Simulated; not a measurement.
# PdTe: phonon dispersion

PdTe, hexagonal, space group P6₃/mmc (No. 194), a = 4.157 Å and c = 5.612 Å. The plot shows phonons computed with PBEsol from force constants that density-functional perturbation theory gave on 3 × 3 × 2 wavevectors (a plane-wave cutoff of 420 eV and 9 × 9 × 6 k-points), at the computed lattice constants. The density of states is smoothed a little.

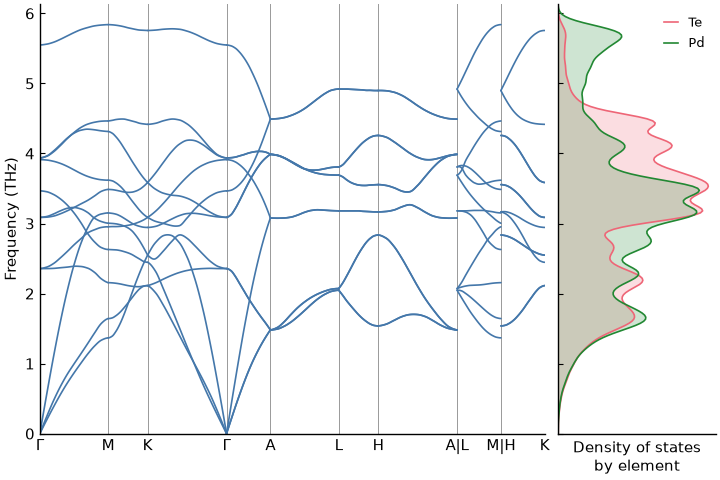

The primitive cell holds four atoms, which makes 12 branches: three acoustic ones and nine optical ones. On the lines shown the spectrum ends at 5.84 THz, at M. Half of the modes lie below 3.24 THz. Along Γ–A, for example, the two lowest branches coincide: they are the transverse acoustic pair, which reaches 1.48 THz at A. With these modes the heat capacity at 300 K is 98 % of the Dulong–Petit value. The zero-point energy comes to 19.8 meV per atom.

Cost of the run (DFPT phonons and electron-phonon coupling, PBEsol, TePd, 4 atoms, k-mesh 9×9×6, cutoff 420 eV, q-mesh 3×3×2, dense mesh 12×12×8): 9.3 min of wall time on 8 threads of Arm Neoverse V2, shared host.
